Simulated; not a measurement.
# EuTiO₃: magnetic order against temperature

EuTiO₃, tetragonal, space group I4/mcm (No. 140); a = 5.481 Å and c = 7.876 Å. Classical Heisenberg spins (576 of them), simulated by Monte Carlo with exchange couplings computed with PBE with a Hubbard term (U − J = 6.0 eV on Eu and 3.0 eV on Ti, a chosen value on which the result depends).

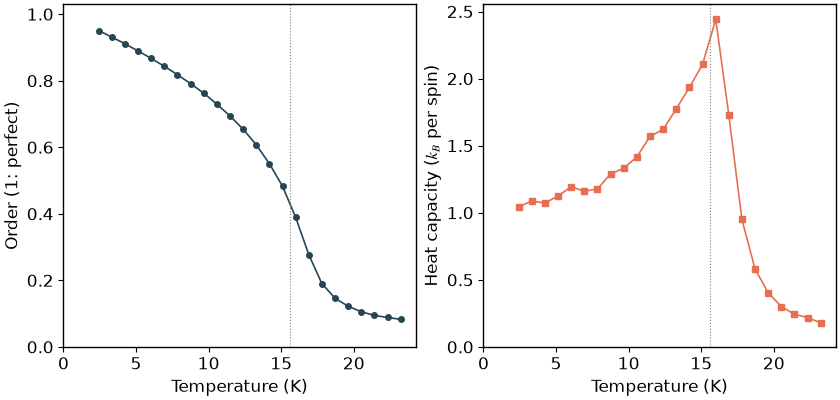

The heat capacity peaks near 15.6 K, where the ferromagnetic order breaks down. Mean-field theory with the same couplings puts the transition at 19.8 K, about 30 % higher, because it leaves out the fluctuations of neighbouring spins. Couplings and temperature belong to the order that was computed; the real material may order differently. Above the peak a little order remains because the simulated piece of crystal is finite, and the scatter of the points is statistical. Towards low temperature the heat capacity tends to one k_B per spin, not to zero: the spins are classical vectors.

Measured cost: 22 min on 4 threads of Arm Neoverse V2, shared host (SCF, exchange couplings and bands, from a saved state, PBE+U, spin-polarised, EuTiO3, 10 atoms, k-mesh 8×8×8, cutoff 420 eV). The earlier runs whose files it reads are not counted.
